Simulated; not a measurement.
# Vibrational spectrum of crystalline LiF

Griceite (LiF), cubic, space group Fm3̄m (No. 225), a = 3.909 Å. The plot shows phonons computed with LDA from force constants that density-functional perturbation theory gave on 4 × 4 × 4 wavevectors, at the computed lattice constants. The density of states beside it is slightly smoothed.

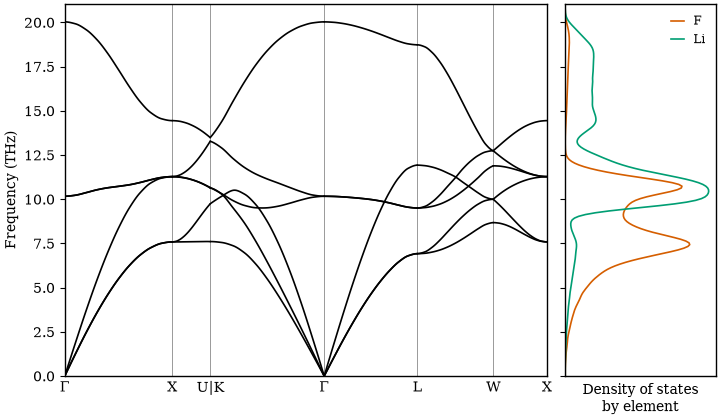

## Questions

1. What do the slopes of the acoustic branches at Γ tell?
2. How many atoms does the primitive cell hold, judging by the number of branches?
3. What is the highest frequency on the path, in THz and in meV?
4. Which of the acoustic branches coincide along a line from Γ?

## Answers

1. The slopes of the acoustic branches next to Γ give speeds of sound towards X of 4.9 km/s for the two transverse waves and 7.4 km/s for the longitudinal one.
2. Two: there are 6 branches, three for each atom.
3. 20.03 THz, which is 82.8 meV.
4. Along Γ–X, for example, the two lowest branches coincide: they are the transverse acoustic pair, which reaches 7.59 THz at X.

In the lowest 30 % of the frequency range F has 79 % of the density of states, in the highest quarter Li has 89 %. The LO–TO splitting is included. It puts the highest mode at Γ, approached from X, at 20.03 THz; without it all modes there would lie at 10.17 THz or below.

Cost of the run (DFPT phonons, LDA, LiF, 2 atoms, k-mesh 12×12×12, cutoff 420 eV, q-mesh 4×4×4): 32 s of wall time on 4 threads of Arm Neoverse V2, shared host.
